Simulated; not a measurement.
# Phonons of LaSe under compression and expansion

LaSe, cubic, space group Fm3̄m (No. 225), a = 6.019 Å. Phonons computed with PBEsol in the unnamed code at this volume V and at 0.97 and 1.03 V.

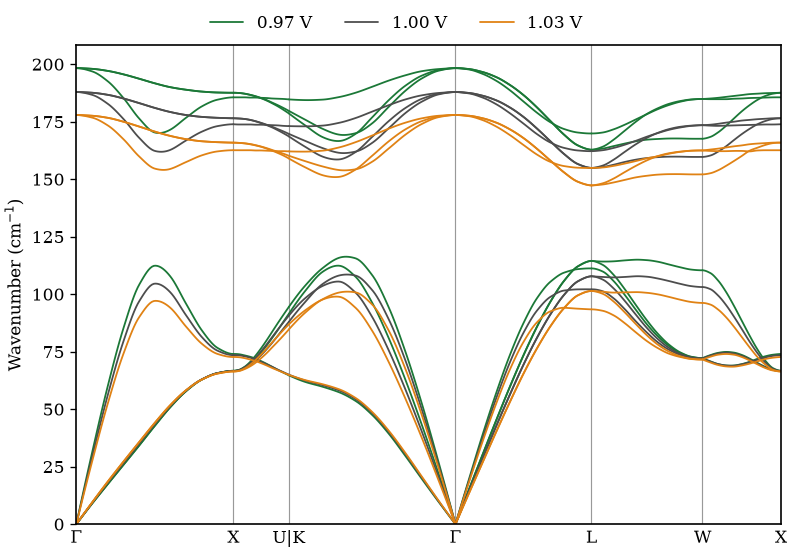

From 97 to 103 % of the volume the highest frequency goes from 198 cm⁻¹ to 178 cm⁻¹. Not every branch softens on expansion: branch 1 between X and Γ, about 40 % of the way from X hardens.

Wall times in the study that this comes from, which may hold more runs than are used here (unnamed code, PBEsol, LaSe, 2 atoms, cutoff 420 eV), all on 4 threads of Arm Neoverse V2, shared host:

| run | k-mesh | q-mesh | runs | wall time |
| --- | --- | --- | --- | --- |
| SCF | 6×6×6 | – | 1 | 0.53 s |
| cell relaxation | 12×12×12 | – | 2 | 4.1 to 5.5 s each |
| DFPT phonons | 12×12×12 | – | 1 | 14 s |
| DFPT phonons | 12×12×12 | 4×4×4 | 3 | 5.8 to 6 min each |
| SCF | 12×12×12 | – | 2 | 1.1 to 1.4 s each |
